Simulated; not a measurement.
# Na_Zn in ZnS (F-43m), charge +1

How does the lattice of ZnS (F-43m) respond to Na_Zn at charge +1, and which states lie at the filling edge? The model is a cell of 54 host atoms with 1 Zn taken out and 1 Na put in.

Calculated with an electronic-structure code; plane-wave PAW DFT, r2SCAN; relaxation and single points of a defect supercell at fixed charge in a uniform background.

### Step 1. Set-up

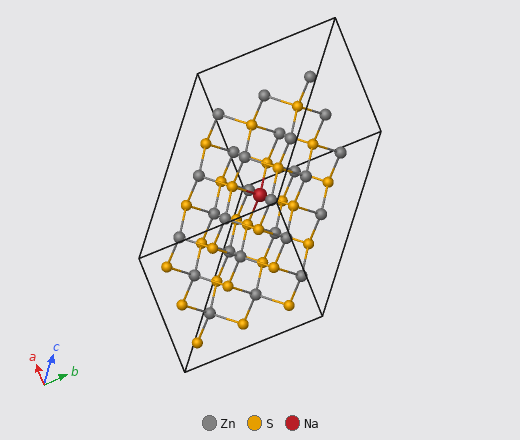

The starting structure, seen from a free direction (zinc grey, sulfur orange, sodium red).

The cell holds 54 atoms: 26 Zn, 27 S and 1 Na. Its edges and angles: a = 11.435 Å, b = 11.435 Å, c = 11.435 Å, α = 60.0°, β = 60.0°, γ = 60.0°. It derives from ZnS (space group F-43m). Nearest the centre at fractional (0.667, 0.333, 0.667): Na47 at 0.00 Å, S22 at 2.33 Å, S40 at 2.33 Å, S24 at 2.33 Å, S28 at 2.33 Å, Zn43 at 3.81 Å, Zn35 at 3.81 Å, Zn11 at 3.81 Å. The cell carries charge +1.

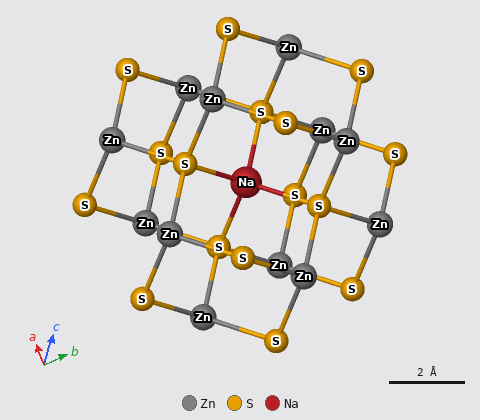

The atoms within 5 Å of the centre.

As a file:

```xyz
54
Lattice="0.0000 8.0855 8.0855 8.0855 0.0000 8.0855 8.0855 8.0855 0.0000" Properties=species:S:1:pos:R:3 pbc="T T T"
Zn    0.0000    0.0000    0.0000
S     4.0427    4.0427    4.0427
Zn    2.6952    2.6952    0.0000
S     6.7379    6.7379    4.0427
Zn    5.3903    5.3903    0.0000
S     9.4331    9.4331    4.0427
Zn    2.6952    0.0000    2.6952
S     6.7379    4.0427    6.7379
Zn    5.3903    2.6952    2.6952
S     9.4331    6.7379    6.7379
Zn    8.0855    5.3903    2.6952
S    12.1282    9.4331    6.7379
Zn    5.3903    0.0000    5.3903
S     9.4331    4.0427    9.4331
Zn    8.0855    2.6952    5.3903
S    12.1282    6.7379    9.4331
Zn   10.7806    5.3903    5.3903
S    14.8234    9.4331    9.4331
Zn    0.0000    2.6952    2.6952
S     4.0427    6.7379    6.7379
Zn    2.6952    5.3903    2.6952
S     6.7379    9.4331    6.7379
Zn    5.3903    8.0855    2.6952
S     9.4331   12.1282    6.7379
Zn    2.6952    2.6952    5.3903
S     6.7379    6.7379    9.4331
Zn    5.3903    5.3903    5.3903
S     9.4331    9.4331    9.4331
Zn    8.0855    8.0855    5.3903
S    12.1282   12.1282    9.4331
Zn    5.3903    2.6952    8.0855
S     9.4331    6.7379   12.1282
Zn    8.0855    5.3903    8.0855
S    12.1282    9.4331   12.1282
Zn   10.7806    8.0855    8.0855
S    14.8234   12.1282   12.1282
Zn    0.0000    5.3903    5.3903
S     4.0427    9.4331    9.4331
Zn    2.6952    8.0855    5.3903
S     6.7379   12.1282    9.4331
Zn    5.3903   10.7806    5.3903
S     9.4331   14.8234    9.4331
Zn    2.6952    5.3903    8.0855
S     6.7379    9.4331   12.1282
Zn    5.3903    8.0855    8.0855
S     9.4331   12.1282   12.1282
Na    8.0855   10.7806    8.0855
S    12.1282   14.8234   12.1282
Zn    5.3903    5.3903   10.7806
S     9.4331    9.4331   14.8234
Zn    8.0855    8.0855   10.7806
S    12.1282   12.1282   14.8234
Zn   10.7806   10.7806   10.7806
S    14.8234   14.8234   14.8234
```

Known beforehand: the electronic dielectric constant, 6.09, and the static one, 9.21, computed on the host (DFPT, PBEsol, on the r2SCAN cell), and a cell off the functional's own equilibrium shifts the ionic part.

The cell's shortest repeat is 11.4 Å.

The total moment is held at 2 μB.

### Step 2. Geometry, r2SCAN

Each atom starts 0.05 Å or so off its site in a random direction: a symmetric start keeps its symmetry, and would miss off-centre moves and Jahn–Teller distortions. Forces are taken at one point at (¼, ¼, ¼). The cell holds 1 electron fewer than the neutral one, with a uniform background that keeps it neutral on the whole. The moment is locked at 2 μB to get this spin state; other moments, where tried, are runs of their own.

Input file qp1_M2.relax/input.yaml:

```yaml
crystal:
  lattice:
    - [0.0, 2.69516123, 2.69516123]
    - [2.69516123, 0.0, 2.69516123]
    - [2.69516123, 2.69516123, 0.0]
  atoms:
    - { symbol: Zn, position: [0.0, 0.0, 0.0] }
    - { symbol: S, position: [0.75, 0.75, 0.75] }
  supercell: [3, 3, 3]
  defects: [{ substitution: { at: 46, symbol: Na } }]
total_charge: 1
basis:
  ecutwfc: 500
  xc_grid: 2
hamiltonian:
  xc: r2scan
  pseudopotentials: { kind: paw, paw: { folder: soft_1 } }
kpoints:
  mp_grid: { grid: [1, 1, 1], shift: [0.25, 0.25, 0.25] }
magnetization:
  spin_polarized: true
  initial_magnetization: 2
  spin_locking: { lock_magnetization: hard }
scf:
  occupations: { method: fixed }
  max_iter: 60
output:
  forces: true
  charged_corrections: { epsilon: 6.09, static_epsilon: 9.21 }
relax:
  f_tol: 0.02
  max_steps: 80
  random_displacement: { amplitude: 0.05, seed: 6582 }
checkpoint:
  write: "../qp1_M2.relax.run"
  compress: false
  write_wavefunctions: true
  write_every: 100000
```

Started as:

```console
$ dft run input.yaml --threads 4 --pin off --max-ram 15073MiB --backend cpu --events-out ev --progress --plain --runs-dir out
```

Numbers of over 12 decimals in the logs are rounded to 6 here.

What it wrote:

```text
[... repeated set-up lines and file paths are left out, and long positions are rounded to six places ...]
Warning: This run holds its total moment fixed (magnetization.spin_locking.lock_magnetization: hard) and mixes its density by anderson or broyden (scf.mixing.algorithm, typed or taken by auto). [...]
Engine: dft, aarch64-unknown-linux-gnu
Pseudopotentials: kind: paw
Pseudopotential: Zn, paw, valence charge 12, recommended cutoff 500 eV (meta_gga), soft_1/Zn.paw
Pseudopotential: S, paw, valence charge 6, recommended cutoff 500 eV (meta_gga), soft_1/S.paw
Pseudopotential: Na, paw, valence charge 9, recommended cutoff 500 eV (meta_gga), soft_1/Na.paw
Functional definition: r2SCAN
  parameter k0 = 0.174
  parameter k1 = 0.065
  parameter a1 = 4.9479
  exchange = r2scan_x(k0 = k0, k1 = k1, a1 = a1)
  correlation = r2scan_c
Crystal: 54 atoms, lattice volume = 1057.178 Å³
Basis set: ecut = 500 eV, 26813 PW (Γ), exchange–correlation on 180×180×180 points (8 copies of the dense FFT grid, shifted against one another)
Bands: 296, of which v1, the nominal top of the filled ones, is band 241 counted from 1 (240 counted from 0)
Symmetry: 1 space group operations
k-points: 1
Non-local potential: Zn, projectors of the file, l = 0: 2, l = 1: 2, l = 2: 3, l = 3: 1
Non-local potential: S, projectors of the file, l = 0: 2, l = 1: 2, l = 2: 1
Non-local potential: Na, projectors of the file, l = 0: 3, l = 1: 2, l = 2: 1
PAW form: soft (Blöchl's): semilocal exchange-correlation on the pseudo side does not see the compensation charge
PAW frozen core: Zn, regenerated for the run's functional (the file was generated under x = pbe(κ = 0.804, μ = 0.219515), c = pbe(β = 0.066725))
PAW frozen core: S, regenerated for the run's functional (the file was generated under x = pbe(κ = 0.804, μ = 0.219515), c = pbe(β = 0.066725))
PAW frozen core: Na, regenerated for the run's functional (the file was generated under x = pbe(κ = 0.804, μ = 0.219515), c = pbe(β = 0.066725))
PAW one-centre angular grid: Zn, 590 points (default); XC on 160 Gauss nodes
PAW one-centre angular grid: S, 302 points (default); XC on 160 Gauss nodes
PAW one-centre angular grid: Na, 302 points (default); XC on 317 of its mesh's 2451 points in the sphere
Initial density: superposition of atomic densities (chi_scale 0.1, normalization cell, long waves kept (reshape's long-wave potential 0.06 eV rms))
Starting moments: Σ|m| = 2 μB on 54 of 54 sites
Initial wavefunctions: pseudopotential atomic-orbital guess
Functional: x = r2scan, c = r2scan; τ floored in thin density (d = 2e-4 eV/Å³)
SCF iter   1: F=—  HF=-112470.977474 eV  |F-HF|=—  |Δ(HF+E_count)|=         —  Δρ=3.22e-2 (↑2.94e-2 ↓3.22e-2)  dr2=2.57e1  dr2_τ=1.04e-1  dr2_m=5.29e-2  M=2.000 μB ∫|m|=2.035 μB  β_m=1.20  ethr=3.10e-3  ⟨swp⟩=5.0  Hψ=2644  notcnv=0  defer=92
preconditioner: auto → Resta (q_TF=auto, 2.394 Å⁻¹)  ε∞=5.3  [insulator: Δε(μ)=0.384 eV  Ē_g=11.972 eV  n_scr=258 (ndim 8)  ℏωp=24.9 eV  f_vac=0.000  ε∞_Penn≈5.3]
spin=Collinear: Resta preconditioning applied to the charge; magnetization (m = ρ↑ − ρ↓) channel mixes plain (no charge-response kernel on spin).
SCF iter   2: F=—  HF=-112467.362487 eV  |F-HF|=—  |Δ(HF+E_count)|=    3.61e0  Δρ=1.74e-2 (↑1.74e-2 ↓1.66e-2)  dr2=9.87e0  dr2_τ=1.77e-2  dr2_m=4.34e-3  M=2.000 μB ∫|m|=2.243 μB  β_m=1.20  ethr=3.10e-3  ⟨swp⟩=2.0  Hψ=978  notcnv=0  defer=103  κ⁻¹=1.0e0(r=1)
SCF iter   3: F=—  HF=-112466.464373 eV  |F-HF|=—  |Δ(HF+E_count)|=   8.98e-1  Δρ=6.08e-3 (↑5.82e-3 ↓6.08e-3)  dr2=1.60e0  dr2_τ=4.55e-3  dr2_m=1.19e-2  M=2.000 μB ∫|m|=2.334 μB  β_m=1.20  ethr=2.05e-3  ⟨swp⟩=2.5  Hψ=983  notcnv=0  defer=106  κ⁻¹=4.4e-2(r=2)
SCF iter   4: F=—  HF=-112466.344611 eV  |F-HF|=—  |Δ(HF+E_count)|=   1.20e-1  Δρ=3.40e-3 (↑3.25e-3 ↓3.40e-3)  dr2=5.35e-1  dr2_τ=1.22e-3  dr2_m=2.75e-3  M=2.000 μB ∫|m|=2.281 μB  β_m=1.20  ethr=3.33e-4  ⟨swp⟩=2.5  Hψ=1139  notcnv=0  defer=106  κ⁻¹=1.5e-2(r=3)
SCF iter   5: F=—  HF=-112466.386560 eV  |F-HF|=—  |Δ(HF+E_count)|=   4.19e-2  Δρ=2.04e-3 (↑2.04e-3 ↓1.63e-3)  dr2=1.21e-1  dr2_τ=7.37e-4  dr2_m=3.99e-3  M=2.000 μB ∫|m|=2.275 μB  β_m=1.20  ethr=1.11e-4  ⟨swp⟩=2.5  Hψ=938  notcnv=0  defer=106  κ⁻¹=1.0e-2(r=4)
SCF iter   6: F=—  HF=-112466.421350 eV  |F-HF|=—  |Δ(HF+E_count)|=   3.48e-2  Δρ=1.40e-3 (↑1.08e-3 ↓1.40e-3)  dr2=7.07e-2  dr2_τ=3.89e-4  dr2_m=1.50e-3  M=2.000 μB ∫|m|=2.266 μB  β_m=1.20  ethr=2.51e-5  ⟨swp⟩=2.5  Hψ=982  notcnv=0  defer=106  κ⁻¹=7.4e-4(r=5)
SCF iter   7: F=—  HF=-112466.420065 eV  |F-HF|=—  |Δ(HF+E_count)|=   1.28e-3  Δρ=7.94e-4 (↑7.60e-4 ↓7.94e-4)  dr2=1.67e-2  dr2_τ=1.34e-4  dr2_m=3.53e-4  M=2.000 μB ∫|m|=2.263 μB  β_m=1.20  ethr=1.47e-5  ⟨swp⟩=2.5  Hψ=927  notcnv=0  defer=106  κ⁻¹=4.3e-4(r=6)
SCF iter   8: F=—  HF=-112466.417149 eV  |F-HF|=—  |Δ(HF+E_count)|=   2.92e-3  Δρ=4.06e-4 (↑3.27e-4 ↓4.06e-4)  dr2=5.17e-3  dr2_τ=3.37e-5  dr2_m=1.06e-4  M=2.000 μB ∫|m|=2.269 μB  β_m=1.20  ethr=3.47e-6  ⟨swp⟩=2.0  Hψ=981  notcnv=0  defer=106  κ⁻¹=1.6e-4(r=7)
SCF iter   9: F=—  HF=-112466.417789 eV  |F-HF|=—  |Δ(HF+E_count)|=   6.40e-4  Δρ=1.89e-4 (↑1.89e-4 ↓1.85e-4)  dr2=1.08e-3  dr2_τ=7.48e-6  dr2_m=3.83e-6  M=2.000 μB ∫|m|=2.269 μB  β_m=1.20  ethr=1.07e-6  ⟨swp⟩=2.0  Hψ=810  notcnv=0  defer=105  κ⁻¹=4.8e-5(r=8)
SCF iter  10: F=—  HF=-112466.418770 eV  |F-HF|=—  |Δ(HF+E_count)|=   9.82e-4  Δρ=1.06e-4 (↑9.91e-5 ↓1.06e-4)  dr2=2.88e-4  dr2_τ=1.39e-6  dr2_m=2.17e-6  M=2.000 μB ∫|m|=2.271 μB  β_m=1.20  ethr=2.25e-7  ⟨swp⟩=2.0  Hψ=977  notcnv=0  defer=106  κ⁻¹=7.4e-6(r=8)
SCF iter  11: F=—  HF=-112466.418985 eV  |F-HF|=—  |Δ(HF+E_count)|=   2.15e-4  Δρ=7.90e-5 (↑7.64e-5 ↓7.90e-5)  dr2=1.55e-4  dr2_τ=5.05e-7  dr2_m=1.11e-6  M=2.000 μB ∫|m|=2.270 μB  β_m=1.20  ethr=5.97e-8  ⟨swp⟩=2.0  Hψ=945  notcnv=0  defer=106  κ⁻¹=5.6e-5(r=8)
SCF iter  12: F=—  HF=-112466.418999 eV  |F-HF|=—  |Δ(HF+E_count)|=   1.36e-5  Δρ=3.13e-5 (↑2.88e-5 ↓3.13e-5)  dr2=3.12e-5  dr2_τ=1.20e-7  dr2_m=4.62e-7  M=2.000 μB ∫|m|=2.270 μB  β_m=1.20  ethr=3.21e-8  ⟨swp⟩=2.0  Hψ=971  notcnv=0  defer=106  κ⁻¹=1.5e-5(r=8)
SCF iter  13: F=—  HF=-112466.418974 eV  |F-HF|=—  |Δ(HF+E_count)|=   2.44e-5  Δρ=1.32e-5 (↑1.26e-5 ↓1.32e-5)  dr2=5.76e-6  dr2_τ=2.55e-8  dr2_m=1.24e-7  M=2.000 μB ∫|m|=2.270 μB  β_m=1.20  ethr=2.07e-9  ⟨swp⟩=4.0  Hψ=1978  notcnv=0  κ⁻¹=2.0e-5(r=8)
SCF iter  14: F=-112466.418980 eV  HF=-112466.418977 eV  |F-HF|=3.33e-6  |Δ(HF+E_count)|=   2.16e-6  Δρ=8.39e-6 (↑8.39e-6 ↓8.37e-6)  dr2=1.35e-6  dr2_τ=1.08e-8  dr2_m=3.29e-8  M=2.000 μB ∫|m|=2.270 μB  ethr=1.20e-9  ⟨swp⟩=3.0  Hψ=1564  notcnv=0
SCF 1 converged in 14 iterations: F = -112466.418980 eV  dr2 = 1.35e-6
[...]
SCF iter   6: F=—  HF=-112467.700350 eV  |F-HF|=—  |Δ(HF+E_count)|=   7.17e-5  Δρ=2.50e-5 (↑2.05e-5 ↓2.50e-5)  dr2=3.17e-5  dr2_τ=1.67e-7  dr2_m=9.42e-7  M=2.000 μB ∫|m|=2.279 μB  β_m=1.20  ethr=4.50e-8  ⟨swp⟩=2.0  Hψ=923  notcnv=0  defer=97  κ⁻¹=6.2e-4(r=5)
SCF iter   7: F=—  HF=-112467.701006 eV  |F-HF|=—  |Δ(HF+E_count)|=   6.56e-4  Δρ=1.48e-5 (↑1.48e-5 ↓1.37e-5)  dr2=1.40e-5  dr2_τ=3.62e-8  dr2_m=1.21e-7  M=2.000 μB ∫|m|=2.279 μB  β_m=1.20  ethr=6.59e-9  ⟨swp⟩=2.0  Hψ=731  notcnv=0  defer=97  κ⁻¹=4.1e-4(r=6)
SCF iter   8: F=—  HF=-112467.701006 eV  |F-HF|=—  |Δ(HF+E_count)|=   5.82e-9  Δρ=5.96e-6 (↑5.88e-6 ↓5.96e-6)  dr2=1.96e-6  dr2_τ=9.09e-9  dr2_m=3.21e-8  M=2.000 μB ∫|m|=2.278 μB  β_m=1.20  ethr=2.89e-9  ⟨swp⟩=2.0  Hψ=949  notcnv=0  defer=97  κ⁻¹=7.0e-5(r=7)
SCF iter   9: F=—  HF=-112467.701007 eV  |F-HF|=—  |Δ(HF+E_count)|=   8.45e-8  Δρ=3.20e-6 (↑3.20e-6 ↓3.07e-6)  dr2=5.40e-7  dr2_τ=2.07e-9  dr2_m=3.27e-9  M=2.000 μB ∫|m|=2.279 μB  β_m=1.20  ethr=4.07e-10  ⟨swp⟩=2.0  Hψ=922  notcnv=0  defer=97  κ⁻¹=3.7e-5(r=8)
SCF iter  10: F=—  HF=-112467.701007 eV  |F-HF|=—  |Δ(HF+E_count)|=   1.27e-7  Δρ=1.76e-6 (↑1.70e-6 ↓1.76e-6)  dr2=1.36e-7  dr2_τ=8.49e-10  dr2_m=3.75e-9  M=2.000 μB ∫|m|=2.279 μB  β_m=1.20  ethr=1.12e-10  ⟨swp⟩=2.0  Hψ=976  notcnv=0  defer=97  κ⁻¹=1.8e-5(r=8)
SCF iter  11: F=-112467.701007 eV  HF=-112467.701007 eV  |F-HF|=5.24e-9  |Δ(HF+E_count)|=   3.08e-8  Δρ=1.31e-6 (↑1.23e-6 ↓1.31e-6)  dr2=8.77e-8  dr2_τ=2.93e-10  dr2_m=3.30e-10  M=2.000 μB ∫|m|=2.279 μB  ethr=2.07e-11  ⟨swp⟩=4.0  Hψ=1607  notcnv=0
SCF 4 converged in 11 iterations: F = -112467.701007 eV  dr2 = 8.77e-8
relax step   4: F+E_penalty+E_count = -112467.70100667 eV  Δ(F+E_penalty+E_count) = -5.758e-3 eV  max|allowed force component| = 1.869e-2 eV/Å  Δτ_max = 0.0205 Å  (11 SCF iters, accepted)
NSCF: frozen V_eff on 1 k-points
the band table was solved once a step of the walk had ended and its energy, with any forces and stress, was formed, with the checks that follow a solve (2648 applications of the Hamiltonian). They found nothing against the state; [...]
iter 1 solved again at ethr=1.82e-11 eV; its pass at ethr=3.10e-3 eV (dr2=8.77e-8 eV) is discarded
SCF iter   1: F=—  HF=-112467.701007 eV  |F-HF|=—  |Δ(HF+E_count)|=         —  Δρ=1.31e-6 (↑1.23e-6 ↓1.31e-6)  dr2=8.76e-8  dr2_τ=2.94e-10  dr2_m=3.34e-10  M=2.000 μB ∫|m|=2.279 μB  β_m=1.20  ethr=1.82e-11  ⟨swp⟩=1.0  Hψ=1648  notcnv=0
SCF iter   2: F=-112467.701007 eV  HF=-112467.701007 eV  |F-HF|=7.12e-9  |Δ(HF+E_count)|=   1.18e-8  Δρ=9.76e-7 (↑9.76e-7 ↓9.61e-7)  dr2=5.15e-8  dr2_τ=1.74e-10  dr2_m=2.78e-11  M=2.000 μB ∫|m|=2.279 μB  ethr=1.82e-11  ⟨swp⟩=3.0  Hψ=1510  notcnv=0
SCF 5 converged in 2 iterations: F = -112467.701007 eV  dr2 = 5.15e-8
NSCF: frozen V_eff on 1 k-points
the band table was solved once a step of the walk had ended and its energy, with any forces and stress, was formed, with the checks that follow a solve (1802 applications of the Hamiltonian). They found nothing against the state; [...]
SCF converged after 2 iterations
Stability not checked: this state was not tested for a lower state beside it, because the mixer in use, unlike msr1, does not test its closes by its own steps (another_mixer; see scf.mixing.algorithm and scf.lower_state_search)
Magnetization: 2.0000 μB (242.0000 up, 240.0000 down)
Absolute magnetization: 2.2901 μB (∫|ρ↑−ρ↓|, with the PAW one-centre terms)
Spin contamination: 0.0027 ħ² per cell (⟨S²⟩ above its minimum at these occupations)
Per-site moments (μB) at R_I (Å): [(0.00430751, 0.960445), (0.077547, 0.959560), (0.00421198, 0.960805), [... 51 left out ...]
Free energy (F): -112467.701007 eV
Harris-Foulkes:  -112467.701007 eV  (|F-HF|=7.12e-9)
Internal energy: -112467.701007 eV  (E = F + TS)
E sigma→0 (E₀):  -112467.701007 eV
Fermi energy:    5.424241 (↑ 5.424241, ↓ 5.225280) eV
--- Per-component energies (eV) ---
  E_band       = -282.650650
  E_kinetic    = 6766.406224
  E_local      = -60823.665673  (includes V_loc(G=0)·N_el)
  E_nonlocal   = 22682.980802
  E_hartree    = 23204.625624
  E_xc         = -4115.277586
  E_vxc        = -3785.057739  (∫ρ·V_xc dr)
  E_paw        = -66775.749477  (= ΣΔE_a)
  E_vpaw       = -11718.310162  (= ΣTr[D̂ρ^β])
  E_aug_tail   = 0.001751  (compensation charges beyond the density's cutoff)
  E_vtau       = 185.742159  (kinetic-family band-sum trace: ∫τ·v_τ [+ j·A + Jᵃ·Aᵃ] dr)
  E_ewald      = -33399.284663
  E_core_change = -7.738007  (= ΣΔE_core)
  E_smearing   = -0.000000  (= −TS)
  E_closure    = 0.000000  (closes the sum)
  E_deformation_potential = 11.909947  (in the stress; not in F)
  Σ components = -112467.701007   (vs F -112467.701007, Δ=0.00e0)
--- Forces (eV/Å), atoms counted from 1 ---
  atom   1  Zn    -0.00424483    -0.00007156    -0.00083284
  atom   2  S      0.00427582    -0.00733346     0.00240261
  [... 8 atoms left out ...]
  atom  11  Zn     0.00781602     0.00969832     0.00503540
  [... 10 atoms left out ...]
  atom  22  S      0.01576376     0.01537295     0.01866207
  [... 1 atom left out ...]
  atom  24  S     -0.00168832    -0.00481940     0.00081751
  atom  25  Zn    -0.00607773    -0.01232217     0.00285235
  [... 2 atoms left out ...]
  atom  28  S      0.00015260    -0.00153734    -0.00469413
  [... 6 atoms left out ...]
  atom  35  Zn    -0.00858080     0.00101141    -0.00897674
  [... 4 atoms left out ...]
  atom  40  S      0.00077004    -0.00070775    -0.00010114
  [... 2 atoms left out ...]
  atom  43  Zn     0.00419365     0.00258553     0.00735302
  [... 3 atoms left out ...]
  atom  47  Na     0.00661729     0.00037579    -0.00405318
  [... 5 atoms left out ...]
  atom  53  Zn     0.00669761     0.01309850     0.00626295
  [... 1 atom left out ...]
  max |Σ_I F_I| component: 3.91e-3 eV/Å
--- Charged-cell corrections in eV (Makov–Payne, q = +1.000 e, ε = 9.210) ---
  F (periodic)     = -112467.701007  (uncorrected; the corrections below are reported, never added to it)
  E_corr1          = +0.221642  (monopole, q²α_M/2εL)
  F Makov-Payne    = -112467.479364  (F + E_corr1; no measured alignment; for a localised charge, not one spread in a band: unchecked)
  no potential alignment in this run, which stands beside a crystal: run the host's input off dft write-host-input, and read the two finished runs by dft place-levels (neither reads a slab, a wire or a sheet, whose cell leaves a vacuum)
--- Band table (eV) ---
  k-point 0 ↑: bands = ["-46.6599", "-17.1146", "-17.1145", "-17.1041", [... 288 left out ...] "12.8303", "12.8309", "12.9283", "12.9544"]
  k-point 0 ↓: bands = ["-46.6559", "-17.1076", "-17.1073", "-17.1016", [... 288 left out ...] "12.8507", "12.8513", "12.9554", "12.9796"]
--- Relaxed structure (4 steps of the walk, 4 accepted, 0 SCFs on fresh bases) ---
  F+E_penalty+E_count = -112467.70100667 eV   max|allowed force component| = 1.869e-2 eV/Å
  atoms:
    - { symbol: Zn, position: [-0.000252, -0.000474, -0.001011] }
    - { symbol: S, position: [0.251081, 0.248960, 0.250016] }
    [... 8 atoms left out ...]
    - { symbol: Zn, position: [0.003315, 0.332146, 0.665416] }
    [... 10 atoms left out ...]
    - { symbol: S, position: [0.578160, 0.243969, 0.577497] }
    [... 1 atom left out ...]
    - { symbol: S, position: [0.574439, 0.240296, 0.943485] }
    - { symbol: Zn, position: [0.330864, 0.332247, 0.000889] }
    [... 2 atoms left out ...]
    - { symbol: S, position: [0.574304, 0.610269, 0.573688] }
    [... 6 atoms left out ...]
    - { symbol: Zn, position: [0.330726, 0.667405, 0.665905] }
    [... 4 atoms left out ...]
    - { symbol: S, position: [0.945061, 0.240033, 0.573339] }
    [... 2 atoms left out ...]
    - { symbol: Zn, position: [0.666323, 0.332082, 0.002360] }
    [... 3 atoms left out ...]
    - { symbol: Na, position: [0.669997, 0.334984, 0.668058] }
    [... 5 atoms left out ...]
    - { symbol: Zn, position: [0.666136, 0.669177, 0.665424] }
    [... 1 atom left out ...]
```

Elapsed: 5.5 min, on 4 threads of Arm Neoverse V1, shared host; peak memory 4.9 GiB.

(Part 1 of 2 ends here.)

[Logs are printed without paths, hosts, clocks, repeated set-up lines and the standing remarks that a program may print on its own settings, such as how far it seeks lower states.]

[Hosts, paths, dates, database ids (printed as entryN), source tags and the programs' standing remarks are cut or masked in the printed files.]

[A defect's name tells the site on which it was built; relaxed atoms can leave that site.]

[For some hosts the program warned that the k-mesh of the response run may be too coarse for force constants and the static dielectric constant; such warnings are not shown here.]
